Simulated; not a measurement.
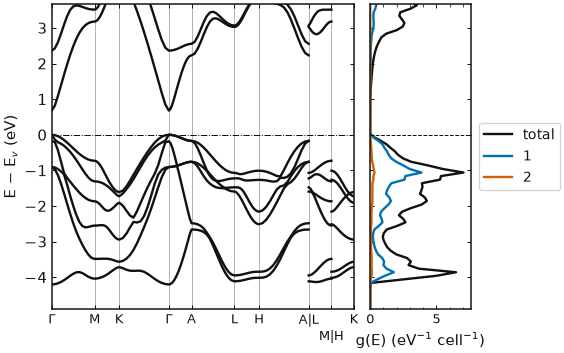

Band structure and density of states. Energies are counted from the top of the valence band. The partial curves are projected on Löwdin-orthogonalised atomic shells.

The material is Cd$_{2}$SeS, space group P3m1 (No. 156), 4 atoms in the cell.

Computed with an electronic-structure code: DFT PBE, scalar-relativistic, plane waves, PAW, no spin polarisation, 6×6×4 k mesh, 420 eV cutoff, Gaussian smearing of 0.02 eV.

Q: Assign each number in the legend. The candidates: Cd 4d, Se 4p.

A: 1 is Se 4p; 2 is Cd 4d.

Q: Read off the fundamental gap and say whether it is direct.

A: The material is gapped. The gap along this path is 0.68 eV and direct: both edges lie at Γ.

Run time: the PBE single point behind this (4 atoms in its input) took 50 s on one thread of Intel Xeon 6975P-C (Granite Rapids), with a peak memory of 0.62 GiB. The host was shared, and the program was a development build.
